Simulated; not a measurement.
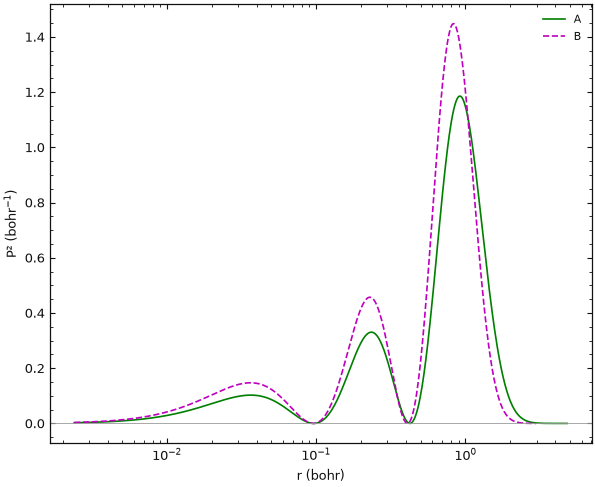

Two charge states of scandium were computed: Sc³⁺ in [Ne] 3s1 3p6 3d1 (3d3/2: 1); Sc⁹⁺ in [He] 2s2 2p5 3s2 3p1 (2p1/2: 1, 2p3/2: 4, 3p1/2: 1). The calculation used the in-house radial solver at this level: Dirac Kohn-Sham, relativistic LDA (MacDonald-Vosko exchange, VWN5 correlation), spin-unpolarised, spherical densities, finite nucleus.

The plot shows P² of the 3s orbital in both runs (large components where relativistic).

Which curve belongs to which run?

A is Sc³⁺ in [Ne] 3s1 3p6 3d1 (3d3/2: 1) (⟨r⟩ = 1.05 bohr, eigenvalue −87.8 eV); B is Sc⁹⁺ in [He] 2s2 2p5 3s2 3p1 (2p1/2: 1, 2p3/2: 4, 3p1/2: 1) (⟨r⟩ = 0.903 bohr, eigenvalue −223.0 eV). Fewer electrons screen less, so the orbital shrinks.

Of two timed runs behind this, the shorter took 0.08 s of wall time and the longer 0.1 s, on one thread (processor not recorded).
